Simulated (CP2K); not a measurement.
# HF/3-21G run of CH3Cl (chloromethane)

What is the energy change on altering one bond length of CH3Cl (chloromethane) at HF/3-21G? 

The results are computed with CP2K 2026.2.

12 further runs of the same task are left out: 10 that didn't finish, 2 set aside as unsound or not needed.

**The experiment to reproduce.**

From NIST CCCBDB, for the gas: dipole moment 1.87 D.

The runs below are set against these values where they give the same quantity.

**1. The structure to begin with**

The species is CH3Cl (5 atoms), meant as a singlet with charge 0. As SMILES, `CCl`. Geometry: relaxed at PBE0-D4/def2-TZVP.

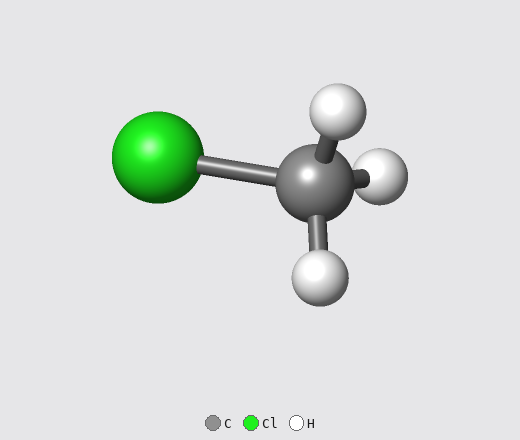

The structure, seen from a chosen angle (carbon grey, chlorine green, hydrogen white).

**2. A single-point energy at HF/3-21G**

File molecule.xyz:

```xyz
5

C     -0.120900     0.010000     0.051300
Cl     1.469400    -0.290800    -0.672500
H     -0.284800    -0.715400     0.844700
H     -0.880000    -0.097100    -0.720100
H     -0.133800     1.019700     0.455100
```

File molecule.inp:

```
&GLOBAL
   PROJECT_NAME molecule
   RUN_TYPE ENERGY
   PRINT_LEVEL MEDIUM
&END GLOBAL

&FORCE_EVAL
   METHOD QUICKSTEP
   &DFT
      BASIS_SET_FILE_NAME ./3_21g.basis
      POTENTIAL_FILE_NAME POTENTIAL
      &QS
         METHOD GAPW
         EPS_DEFAULT 1.0E-10
      &END QS
      ! plane-wave cutoff in Ry
      &MGRID
         CUTOFF 280
         REL_CUTOFF 50
         NGRIDS 4
      &END MGRID
      &POISSON
         PERIODIC NONE
         POISSON_SOLVER MULTIPOLE
      &END POISSON
      &SCF
         SCF_GUESS ATOMIC
         EPS_SCF 1.0E-07
         MAX_SCF 100
         ADDED_MOS 3
         &DIAGONALIZATION
            ALGORITHM STANDARD
         &END DIAGONALIZATION
         &MIXING
            METHOD DIRECT_P_MIXING
            ALPHA 0.4
         &END MIXING
      &END SCF
      &XC
         &XC_FUNCTIONAL NONE
         &END XC_FUNCTIONAL
         &HF
            FRACTION 1
            &SCREENING
               EPS_SCHWARZ 1.0E-10
            &END SCREENING
            &MEMORY
               MAX_MEMORY 1050
            &END MEMORY
         &END HF
      &END XC
      &PRINT
         &MOMENTS
            PERIODIC F
            REFERENCE COM
            MAX_MOMENT 1
         &END MOMENTS
         &MO ON
            ENERGIES T
            OCCUPATION_NUMBERS T
            NDIGITS 6
            &EACH
               QS_SCF 0
            &END EACH
            ADD_LAST NUMERIC
         &END MO
         &LOWDIN ON
         &END LOWDIN
         &HIRSHFELD OFF
         &END HIRSHFELD
      &END PRINT
   &END DFT
   &SUBSYS
      &CELL
         ABC 9.3 8.7 8.6
         PERIODIC NONE
      &END CELL
      &TOPOLOGY
         COORD_FILE_NAME molecule.xyz
         COORD_FILE_FORMAT XYZ
         &CENTER_COORDINATES
         &END CENTER_COORDINATES
      &END TOPOLOGY
      &KIND C
         BASIS_SET 3-21G
         POTENTIAL ALL
         LEBEDEV_GRID 194
         RADIAL_GRID 100
      &END KIND
      &KIND Cl
         BASIS_SET 3-21G
         POTENTIAL ALL
         LEBEDEV_GRID 194
         RADIAL_GRID 100
      &END KIND
      &KIND H
         BASIS_SET 3-21G
         POTENTIAL ALL
         LEBEDEV_GRID 194
         RADIAL_GRID 100
      &END KIND
   &END SUBSYS
&END FORCE_EVAL
```

Launch:

```bash
$ OMP_NUM_THREADS=1 cp2k.psmp -i molecule.inp > molecule.out 2>&1
```

Output:

```text
CP2K| version string:                                       CP2K version 2026.2
[...]
 GLOBAL| Method name                                                        CP2K
[...]
 GLOBAL| Run type                                                         ENERGY
[...]
 DFT| Spin restricted Kohn-Sham (RKS) calculation                            RKS
 DFT| Multiplicity                                                             1
[...]
 DFT| Charge                                                                   0
[...]
 QS| Method:                                                                GAPW
[...]
 QS| Density cutoff [a.u.]:                                                140.0
[...]
 QS| Relative density cutoff [a.u.]:                                        25.0
[...]
                             - Atoms:                                          5
[...]
                             - Spherical basis functions:                     28
[...]
 Number of electrons:                                                         26
[...]
     1 P_Mix/Diag. 0.40E+00    0.5     0.44233665      -497.0229863393 -4.97E+02
[...]
    15 DIIS/Diag.  0.25E-07    0.2     0.00000002      -496.6852303541 -1.14E-13
  *** SCF run converged in    15 steps ***
[...]
  Overlap energy of the core charge distribution:               0.00000282259258
  Self energy of the core charge distribution:               -232.18659489236862
  Core Hamiltonian energy:                                   -269.07818821802658
  Hartree energy:                                              68.05862519370901
  Exchange-correlation energy:                                  0.00000000000000
  Hartree-Fock Exchange energy:                               -33.74392750179700
[...]
                     Mulliken Population Analysis
 #  Atom  Element  Kind  Atomic population                           Net charge
       1     C        1          6.776562                             -0.776562
       2     Cl       2         17.016353                             -0.016353
       3     H        3          0.735779                              0.264221
       4     H        3          0.735869                              0.264131
       5     H        3          0.735436                              0.264564
 # Total charge                             26.000000                 -0.000000
[...]
  Dipole moment [Debye]
    X= -0.2210441E+01 Y=  0.4207055E+00 Z=  0.1008992E+01  Total=      2.4659899
 ENERGY| Total FORCE_EVAL ( QS ) energy [hartree]           -496.685230354135001
[...]
```

It took 3.6 s on 1 thread of Arm Neoverse V1, shared host; peak memory 0.41 GiB.

**3. The distorted shape at the same level**

File run.inp:

```
&force_eval
  method QS
  &dft
    basis_set_file_name ./3_21g.basis
    potential_file_name POTENTIAL
    ! Quickstep
    &qs
      method GAPW
      eps_default 1.0E-10
    &end qs
    ! plane-wave cutoff in Ry
    &mgrid
      cutoff 280
      rel_cutoff 50
      ngrids 4
    &end mgrid
    ! cluster boundary conditions
    &poisson
      periodic NONE
      poisson_solver MULTIPOLE
    &end poisson
    &scf
      scf_guess ATOMIC
      eps_scf 1.0E-07
      max_scf 80
      added_mos 5
      &diagonalization
        algorithm STANDARD
      &end diagonalization
      &mixing
        method DIRECT_P_MIXING
        alpha 0.4
      &end mixing
    &end scf
    ! functional
    &xc
      &xc_functional NONE
      &end xc_functional
      &hf
        fraction 1
        &screening
          eps_schwarz 1.0E-10
        &end screening
        &memory
          max_memory 1050
        &end memory
      &end hf
    &end xc
    &print
      &moments
        periodic F
        reference COM
        max_moment 1
      &end moments
      &mo ON
        energies T
        occupation_numbers T
        ndigits 6
        &each
          qs_scf 0
        &end each
        add_last NUMERIC
      &end mo
      &lowdin ON
      &end lowdin
      &hirshfeld OFF
      &end hirshfeld
    &end print
  &end dft
  &subsys
    ! vacuum box
    &cell
      abc 9.3 9.1 9
      periodic NONE
    &end cell
    &coord
      C      4.234400     4.589208     4.290642
      Cl     5.824700     4.288408     3.566842
      H      3.988547     3.501092     5.480758
      H      3.475300     4.482108     3.519242
      H      4.221500     5.598907     4.694442
    &end coord
    &kind C
      basis_set 3-21G
      potential ALL
      lebedev_grid 194
      radial_grid 100
    &end kind
    &kind Cl
      basis_set 3-21G
      potential ALL
      lebedev_grid 194
      radial_grid 100
    &end kind
    &kind H
      basis_set 3-21G
      potential ALL
      lebedev_grid 194
      radial_grid 100
    &end kind
  &end subsys
&end force_eval

&global
  project_name run
  run_type ENERGY
  print_level MEDIUM
&end global
```

Launch:

```bash
$ OMP_NUM_THREADS=1 cp2k.psmp -i run.inp -o run.out
```

Output:

```text
CP2K| version string:                                       CP2K version 2026.2
[...]
 GLOBAL| Method name                                                        CP2K
[...]
 GLOBAL| Run type                                                         ENERGY
[...]
 DFT| Spin restricted Kohn-Sham (RKS) calculation                            RKS
 DFT| Multiplicity                                                             1
[...]
 DFT| Charge                                                                   0
[...]
 QS| Method:                                                                GAPW
[...]
 QS| Density cutoff [a.u.]:                                                140.0
[...]
 QS| Relative density cutoff [a.u.]:                                        25.0
[...]
                             - Atoms:                                          5
[...]
                             - Spherical basis functions:                     28
[...]
 Number of electrons:                                                         26
[...]
     1 P_Mix/Diag. 0.40E+00    0.5     0.43043223      -496.7162378498 -4.97E+02
[...]
    15 DIIS/Diag.  0.64E-07    0.2     0.00000001      -496.5973196018  1.71E-13
  *** SCF run converged in    15 steps ***
[...]
  Overlap energy of the core charge distribution:               0.00000188529339
  Self energy of the core charge distribution:               -232.18659489236862
  Core Hamiltonian energy:                                   -269.42633954595442
  Hartree energy:                                              68.37771304082352
  Exchange-correlation energy:                                  0.00000000000000
  Hartree-Fock Exchange energy:                               -33.58899901546090
[...]
                     Mulliken Population Analysis
 #  Atom  Element  Kind  Atomic population                           Net charge
       1     C        1          6.649381                             -0.649381
       2     Cl       2         16.994009                              0.005991
       3     H        3          0.894722                              0.105278
       4     H        3          0.730974                              0.269026
       5     H        3          0.730914                              0.269086
 # Total charge                             26.000000                 -0.000000
[...]
  Dipole moment [Debye]
    X= -0.1993039E+01 Y=  0.6455257E+00 Z=  0.6545284E+00  Total=      2.1948386
 ENERGY| Total FORCE_EVAL ( QS ) energy [hartree]           -496.597319601831487
[...]
```

It took 3.9 s on 1 thread of Arm Neoverse V1, shared host; peak memory 0.44 GiB.

**4. Summary of results**

Level: HF/3-21G.

```
                                                         quantity          value
                                        first shape: total energy  -496.68523 Eh
                                       first shape: dipole moment         2.47 D
                                         first shape: HOMO energy      -11.89 eV
                                         first shape: LUMO energy        5.62 eV
                                       first shape: HOMO–LUMO gap       17.51 eV
                                    distorted shape: total energy  -496.59732 Eh
                                   distorted shape: dipole moment         2.19 D
                                     distorted shape: HOMO energy      -11.17 eV
                                     distorted shape: LUMO energy        3.65 eV
                                   distorted shape: HOMO–LUMO gap       14.81 eV
energy change with the C1–H3 bond stretched from 1.087 to 1.631 Å       2.392 eV
```

With the C1–H3 bond stretched from 1.087 to 1.631 Å the energy rises by 2.39 eV (231 kJ/mol). The first shape isn't relaxed at this level, so the change isn't measured from a minimum. Experiment gives 1.87 D for the dipole moment (NIST CCCBDB), so the computed value is 0.60 D (32 %) too high.
